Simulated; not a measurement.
## GaSb₃: geometry relaxation (part 1 of 2)

The run: geometry relaxation of GaSb₃ (Fm-3m, 4 atoms in the cell). Method and program: DFT PBEsol, scalar-relativistic, plane waves, PAW, PAW set soft_1, no spin polarisation.

The structure derives from a Materials Project entry. Figures and captions count atoms from 1; the log counts them from 0 in places.

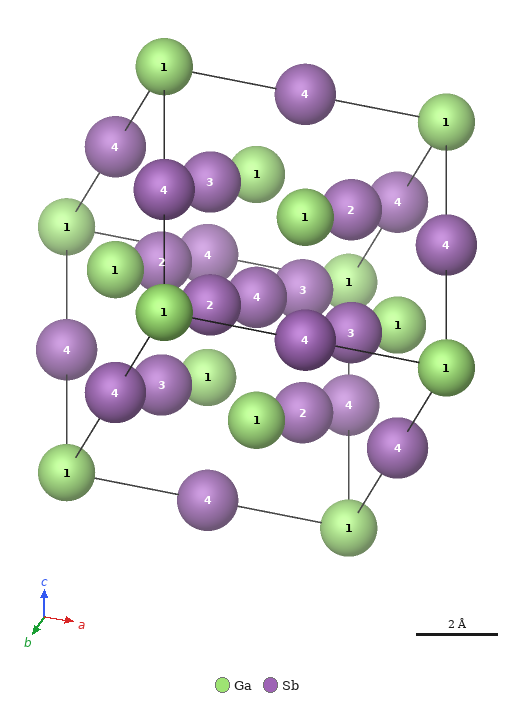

*The starting structure (spheres-only view of the cell 4 times as large as that of the calculation, set on its symmetry axes, seen at an oblique angle; atoms are numbered from 1 in the order of the input).*

**Input**
```yaml
crystal:
  lattice:
    - [0.0, 3.730595, 3.730595]
    - [3.730595, 0.0, 3.730595]
    - [3.730595, 3.730595, 0.0]
  atoms:
    - { symbol: Ga, position: [0.0, 0.0, 0.0] }
    - { symbol: Sb, position: [0.25, 0.25, 0.25] }
    - { symbol: Sb, position: [0.75, 0.75, 0.75] }
    - { symbol: Sb, position: [0.5, 0.5, 0.5] }
basis:
  ecutwfc: 420
kpoints:
  mp_grid: { grid: [10, 10, 10] }
hamiltonian:
  xc: pbesol
  pseudopotentials: { kind: paw, paw: { folder: soft_1 } }
scf:
  occupations: { method: gaussian, width: 0.1 }
output:
  forces: true
  stress: true
  eigenvalues: true
relax:
  adjacent_minimum: "off"
  f_tol: 0.005
  max_steps: 80
  cell: { stress_tol: 0.05 }
```

Run as:
```bash
dft run input.yaml --threads 2 --pin off --max-ram 4096MiB --backend cpu --events-out ev --progress --plain --runs-dir out
```

**Output**
```
Warning: [file] the record states the generating functional pbe (its physics header spells it `PBE`), which answers neither for hamiltonian.xc's functional nor for the pbesol family's — results may be inconsistent (PPs are generated against a specific XC)
Warning: [file] the record states the generating functional pbe (its physics header spells it `PBE`), which answers neither for hamiltonian.xc's functional nor for the pbesol family's — results may be inconsistent (PPs are generated against a specific XC)
Engine: dft, aarch64-unknown-linux-gnu
Pseudopotentials: kind: paw
Pseudopotential: Ga, paw, valence charge 13, recommended cutoff 420 eV (normal), [file]
Pseudopotential: Sb, paw, valence charge 15, recommended cutoff 420 eV (normal), [file]
Functional definition: PBEsol
  exchange = pbesol_x
  correlation = pbesol_c
Crystal: 4 atoms, lattice volume = 103.840 Å³
Basis set: ecut = 420 eV, 2085 PW (Γ), exchange–correlation on 72×72×72 points (8 copies of the dense FFT grid, shifted against one another)
Bands: 35, of which v1, the nominal top of the filled ones, is band 29 counted from 1 (28 counted from 0)
Symmetry: 48 space group operations
Space group: Fm-3m (ITA 225), of the structure as read, at distance tolerance 4.7e-5 Å
k-points: 47 of 1000
Non-local potential: Ga, projectors of the file, l = 0: 2, l = 1: 2, l = 2: 3, l = 3: 1
Non-local potential: Sb, projectors of the file, l = 0: 2, l = 1: 2, l = 2: 2, l = 3: 1
PAW form: soft (Blöchl's): semilocal exchange-correlation on the pseudo side does not see the compensation charge
PAW frozen core: Ga, regenerated for the run's functional, and the local potential with it (the file was generated under x = pbe(κ = 0.804, μ = 0.2195149727645171), c = pbe(β = 0.06672455060314922))
PAW frozen core: Sb, regenerated for the run's functional, and the local potential with it (the file was generated under x = pbe(κ = 0.804, μ = 0.2195149727645171), c = pbe(β = 0.06672455060314922))
PAW one-centre angular grid: Ga, 590 points (default); XC on 64 Gauss nodes
PAW one-centre angular grid: Sb, 590 points (default); XC on 64 Gauss nodes
Initial density: superposition of atomic densities (chi_scale 0.1, normalization cell, long waves kept (reshape's long-wave potential 0.00 eV rms))
Initial wavefunctions: pseudopotential atomic-orbital guess
Functional: x = pbesol(κ = 0.804, μ = 0.12345679012345678), c = pbesol(β = 0.046)
SCF iter   1: F=—  HF=-22967.180999 eV  |F-HF|=—  |Δ(HF+E_count)|=         —  Δρ=1.81e-2  dr2=5.96e-1  ethr=3.10e-3  ⟨swp⟩=8.6  Hψ=7135  notcnv=0
preconditioner: auto → Kerker (q_TF=auto, 2.476 Å⁻¹)  [metal: Δε(μ)=0.017 eV  Ē_g=11.330 eV  σ=0.100 eV  W_gap=0.10  n_scr=26 (ndim 8)  ℏωp=19.3 eV  f_vac=0.000  D(μ)=2.38/eV (n_scr^D=14)]
SCF iter   2: F=—  HF=-22967.050086 eV  |F-HF|=—  |Δ(HF+E_count)|=   1.31e-1  Δρ=1.01e-2  dr2=2.20e-1  ethr=1.03e-3  ⟨swp⟩=2.0  Hψ=2228  notcnv=0  defer=53
SCF iter   3: F=—  HF=-22966.982213 eV  |F-HF|=—  |Δ(HF+E_count)|=   6.79e-2  Δρ=3.70e-3  dr2=1.67e-2  ethr=3.80e-4  ⟨swp⟩=2.1  Hψ=2482  notcnv=0  defer=53
SCF iter   4: F=—  HF=-22966.968241 eV  |F-HF|=—  |Δ(HF+E_count)|=   1.40e-2  Δρ=9.90e-4  dr2=7.50e-4  ethr=2.87e-5  ⟨swp⟩=2.0  Hψ=2384  notcnv=0  defer=53
SCF iter   5: F=—  HF=-22966.968429 eV  |F-HF|=—  |Δ(HF+E_count)|=   1.88e-4  Δρ=2.78e-4  dr2=4.94e-5  ethr=1.29e-6  ⟨swp⟩=3.0  Hψ=3153  notcnv=0  defer=53
SCF iter   6: F=—  HF=-22966.968403 eV  |F-HF|=—  |Δ(HF+E_count)|=   2.65e-5  Δρ=5.89e-5  dr2=2.01e-6  ethr=8.52e-8  ⟨swp⟩=2.6  Hψ=2762  notcnv=0  defer=53
SCF iter   7: F=—  HF=-22966.968405 eV  |F-HF|=—  |Δ(HF+E_count)|=   1.88e-6  Δρ=1.97e-5  dr2=4.24e-7  ethr=3.46e-9  ⟨swp⟩=2.0  Hψ=2971  notcnv=0  defer=53
SCF iter   8: F=-22966.968404 eV  HF=-22966.968404 eV  |F-HF|=9.62e-9  |Δ(HF+E_count)|=   6.03e-8  Δρ=4.16e-6  dr2=1.68e-8  ethr=1.72e-10  ⟨swp⟩=10.2  Hψ=7932  notcnv=0
SCF 1 converged in 8 iterations: F = -22966.968404 eV  dr2 = 1.68e-8
  greatest PAW one-centre occupation: 0.996 electrons in one spin orbital (limit 2), on the Sb atom at site 3 (counted from 0), in its partial waves of l = 2
relax step   1: F+E_penalty+E_count = -22966.96840445 eV  Δ(F+E_penalty+E_count) = +0.000e0 eV  max|allowed force component| = 4.048e-18 eV/Å  Δτ_max = 0.0000 Å  P = -3.643 GPa  Ω = 103.840 Å³  (8 SCF iters, dr2 threshold 1.00e-7 eV, accepted)
Crystal: 4 atoms, lattice volume = 94.709 Å³
Basis set: ecut = 420 eV, 1837 PW (Γ), exchange–correlation on 72×72×72 points (8 copies of the dense FFT grid, shifted against one another)
Initial density: handed on by an earlier stage of this run
Initial wavefunctions: those handed on with the density
iter 1 solved again at ethr=1.10e-5 eV; its pass at ethr=3.10e-3 eV (dr2=6.37e-3 eV) is discarded
SCF iter   1: F=—  HF=-22967.043193 eV  |F-HF|=—  |Δ(HF+E_count)|=         —  Δρ=2.00e-3  dr2=6.84e-3  ethr=1.10e-5  ⟨swp⟩=2.1  Hψ=9160  notcnv=0
preconditioner: auto → Kerker (q_TF=auto, 2.514 Å⁻¹)  [metal: Δε(μ)=0.043 eV  Ē_g=11.380 eV  σ=0.100 eV  W_gap=0.23  n_scr=26 (ndim 8)  ℏωp=20.2 eV  f_vac=0.000  D(μ)=1.85/eV (n_scr^D=14)]
SCF iter   2: F=—  HF=-22967.042663 eV  |F-HF|=—  |Δ(HF+E_count)|=   5.30e-4  Δρ=1.29e-3  dr2=3.02e-3  ethr=1.10e-5  ⟨swp⟩=1.2  Hψ=1655  notcnv=0
SCF iter   3: F=—  HF=-22967.042001 eV  |F-HF|=—  |Δ(HF+E_count)|=   6.62e-4  Δρ=2.01e-4  dr2=5.58e-5  ethr=5.21e-6  ⟨swp⟩=2.0  Hψ=1943  notcnv=0
SCF iter   4: F=—  HF=-22967.041967 eV  |F-HF|=—  |Δ(HF+E_count)|=   3.47e-5  Δρ=1.25e-4  dr2=7.51e-6  ethr=9.62e-8  ⟨swp⟩=2.0  Hψ=2317  notcnv=0
SCF iter   5: F=—  HF=-22967.041971 eV  |F-HF|=—  |Δ(HF+E_count)|=   4.59e-6  Δρ=3.61e-5  dr2=1.15e-6  ethr=1.29e-8  ⟨swp⟩=2.0  Hψ=2252  notcnv=0
SCF iter   6: F=-22967.041971 eV  HF=-22967.041971 eV  |F-HF|=1.30e-8  |Δ(HF+E_count)|=   2.93e-8  Δρ=7.18e-6  dr2=5.06e-8  ethr=6.90e-10  ⟨swp⟩=7.1  Hψ=7103  notcnv=0
SCF 2 converged in 6 iterations: F = -22967.041971 eV  dr2 = 5.06e-8
relax step   2: F+E_penalty+E_count = -22967.04197135 eV  Δ(F+E_penalty+E_count) = -7.357e-2 eV  max|allowed force component| = 1.081e-16 eV/Å  Δτ_max = 0.0000 Å  P = +1.584 GPa  Ω = 94.709 Å³  energy of the carried Pulay correction = +1.209e-3 eV  (6 SCF iters, dr2 threshold 4.00e-7 eV, accepted)
Crystal: 4 atoms, lattice volume = 97.302 Å³
Basis set: ecut = 420 eV, 1917 PW (Γ), exchange–correlation on 72×72×72 points (8 copies of the dense FFT grid, shifted against one another)
iter 1 solved again at ethr=9.49e-7 eV; its pass at ethr=3.10e-3 eV (dr2=5.51e-4 eV) is discarded
SCF iter   1: F=—  HF=-22967.052407 eV  |F-HF|=—  |Δ(HF+E_count)|=         —  Δρ=5.92e-4  dr2=6.21e-4  ethr=9.49e-7  ⟨swp⟩=3.3  Hψ=10200  notcnv=0
preconditioner: auto → Kerker (q_TF=auto, 2.503 Å⁻¹)  [metal: Δε(μ)=0.046 eV  Ē_g=11.221 eV  σ=0.100 eV  W_gap=0.25  n_scr=26 (ndim 8)  ℏωp=19.9 eV  f_vac=0.000  D(μ)=2.01/eV (n_scr^D=14)]
SCF iter   2: F=—  HF=-22967.052363 eV  |F-HF|=—  |Δ(HF+E_count)|=   4.38e-5  Δρ=3.77e-4  dr2=2.66e-4  ethr=9.49e-7  ⟨swp⟩=1.3  Hψ=1667  notcnv=0
SCF iter   3: F=—  HF=-22967.052306 eV  |F-HF|=—  |Δ(HF+E_count)|=   5.76e-5  Δρ=7.85e-5  dr2=8.00e-6  ethr=4.58e-7  ⟨swp⟩=2.0  Hψ=2308  notcnv=0
SCF iter   4: F=—  HF=-22967.052300 eV  |F-HF|=—  |Δ(HF+E_count)|=   5.55e-6  Δρ=3.29e-5  dr2=7.64e-7  ethr=1.38e-8  ⟨swp⟩=2.0  Hψ=2313  notcnv=0
SCF iter   5: F=-22967.052301 eV  HF=-22967.052301 eV  |F-HF|=4.99e-8  |Δ(HF+E_count)|=   8.03e-7  Δρ=8.91e-6  dr2=6.56e-8  ethr=6.90e-10  ⟨swp⟩=6.8  Hψ=6771  notcnv=0
SCF 3 converged in 5 iterations: F = -22967.052301 eV  dr2 = 6.56e-8
relax step   3: F+E_penalty+E_count = -22967.05230088 eV  Δ(F+E_penalty+E_count) = -1.033e-2 eV  max|allowed force component| = 4.915e-17 eV/Å  Δτ_max = 0.0000 Å  P = -0.212 GPa  Ω = 97.302 Å³  energy of the carried Pulay correction = +8.545e-4 eV  (5 SCF iters, dr2 threshold 4.00e-7 eV, accepted)
Crystal: 4 atoms, lattice volume = 96.988 Å³
iter 1 solved again at ethr=1.59e-8 eV; its pass at ethr=3.10e-3 eV (dr2=9.21e-6 eV) is discarded
SCF iter   1: F=—  HF=-22967.052565 eV  |F-HF|=—  |Δ(HF+E_count)|=         —  Δρ=7.40e-5  dr2=8.82e-6  ethr=1.59e-8  ⟨swp⟩=3.2  Hψ=8738  notcnv=0
preconditioner: auto → Kerker (q_TF=auto, 2.504 Å⁻¹)  [metal: Δε(μ)=0.049 eV  Ē_g=11.245 eV  σ=0.100 eV  W_gap=0.27  n_scr=26 (ndim 8)  ℏωp=20.0 eV  f_vac=0.000  D(μ)=1.99/eV (n_scr^D=14)]
SCF iter   2: F=—  HF=-22967.052563 eV  |F-HF|=—  |Δ(HF+E_count)|=   1.69e-6  Δρ=4.87e-5  dr2=3.97e-6  ethr=1.52e-8  ⟨swp⟩=1.1  Hψ=1652  notcnv=0
SCF iter   3: F=-22967.052562 eV  HF=-22967.052562 eV  |F-HF|=2.78e-9  |Δ(HF+E_count)|=   8.85e-7  Δρ=5.91e-6  dr2=3.45e-8  ethr=1.93e-10  ⟨swp⟩=5.0  Hψ=7415  notcnv=0
SCF 4 converged in 3 iterations: F = -22967.052562 eV  dr2 = 3.45e-8
relax step   4: F+E_penalty+E_count = -22967.05256206 eV  Δ(F+E_penalty+E_count) = -2.612e-4 eV  max|allowed force component| = 7.199e-17 eV/Å  Δτ_max = 0.0000 Å  P = -0.011 GPa  Ω = 96.988 Å³  energy of the carried Pulay correction = +8.968e-4 eV  (3 SCF iters, dr2 threshold 1.12e-7 eV, accepted)
Initial wavefunctions: pseudopotential atomic-orbital guess (no wavefunctions were taken with the density)
iter 1 solved again at ethr=1.84e-7 eV; its pass at ethr=3.10e-3 eV (dr2=1.07e-4 eV) is discarded
SCF iter   1: F=—  HF=-22967.051660 eV  |F-HF|=—  |Δ(HF+E_count)|=         —  Δρ=6.58e-5  dr2=1.18e-6  ethr=1.84e-7  ⟨swp⟩=3.0  Hψ=11482  notcnv=0
preconditioner: auto → Kerker (q_TF=auto, 2.504 Å⁻¹)  [metal: Δε(μ)=0.048 eV  Ē_g=11.244 eV  σ=0.100 eV  W_gap=0.26  n_scr=26 (ndim 8)  ℏωp=20.0 eV  f_vac=0.000  D(μ)=1.99/eV (n_scr^D=14)]
SCF iter   2: F=—  HF=-22967.051661 eV  |F-HF|=—  |Δ(HF+E_count)|=   6.16e-7  Δρ=5.50e-5  dr2=1.14e-6  ethr=2.04e-9  ⟨swp⟩=2.1  Hψ=3004  notcnv=0
SCF iter   3: F=—  HF=-22967.051661 eV  |F-HF|=—  |Δ(HF+E_count)|=   9.78e-8  Δρ=8.26e-6  dr2=3.38e-8  ethr=1.96e-9  ⟨swp⟩=2.0  Hψ=2213  notcnv=0
SCF iter   4: F=—  HF=-22967.051661 eV  |F-HF|=—  |Δ(HF+E_count)|=   1.66e-7  Δρ=3.28e-6  dr2=9.44e-9  ethr=5.82e-11  ⟨swp⟩=2.1  Hψ=2451  notcnv=0
SCF iter   5: F=—  HF=-22967.051661 eV  |F-HF|=—  |Δ(HF+E_count)|=   6.57e-9  Δρ=1.36e-6  dr2=1.23e-9  ethr=1.63e-11  ⟨swp⟩=2.0  Hψ=2308  notcnv=0
SCF iter   6: F=—  HF=-22967.051661 eV  |F-HF|=—  |Δ(HF+E_count)|=   1.52e-9  Δρ=2.37e-7  dr2=4.52e-11  ethr=2.12e-12  ⟨swp⟩=2.0  Hψ=2315  notcnv=0
SCF iter   7: F=-22967.051661 eV  HF=-22967.051661 eV  |F-HF|=3.64e-12  |Δ(HF+E_count)|=  3.64e-12  Δρ=4.70e-8  dr2=2.60e-12  ethr=1.00e-12  ⟨swp⟩=4.1  Hψ=5323  notcnv=0
SCF 5 converged in 7 iterations: F = -22967.051661 eV  dr2 = 2.60e-12
relax step   5: F+E_penalty+E_count = -22967.05166078 eV  Δ(F+E_penalty+E_count) = +9.013e-4 eV  max|allowed force component| = 8.038e-17 eV/Å  Δτ_max = 0.0000 Å  P = -0.012 GPa  Ω = 96.988 Å³  stress off target by 1.22e-2 GPa  SCF on the basis re-selected at this cell (its energy is not comparable with the rows above)  (7 SCF iters)
```

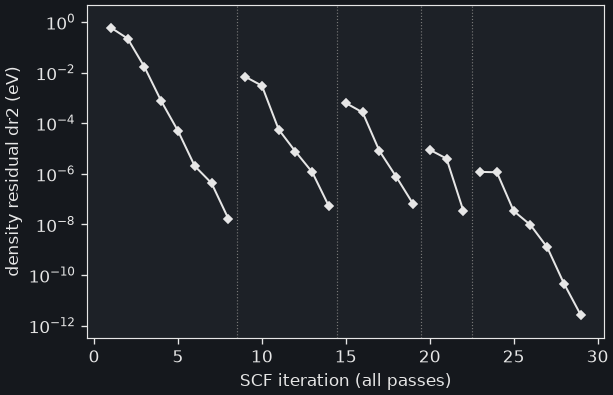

*Convergence of the self-consistent field: density residual dr2 against the SCF iteration. The dotted lines part the SCF passes of the relaxation: geometry steps, rejected trials and re-solves on a re-selected basis.*

The 5 passes take 3 to 8 iterations each, 29 in all.

Timing: the PBEsol cell relaxation behind this (4 atoms in its input) took 46 s (wall time) on 2 threads of Arm Neoverse N1, with a peak memory of 0.46 GiB. The host was shared, so the time is rough. The program was a development build.
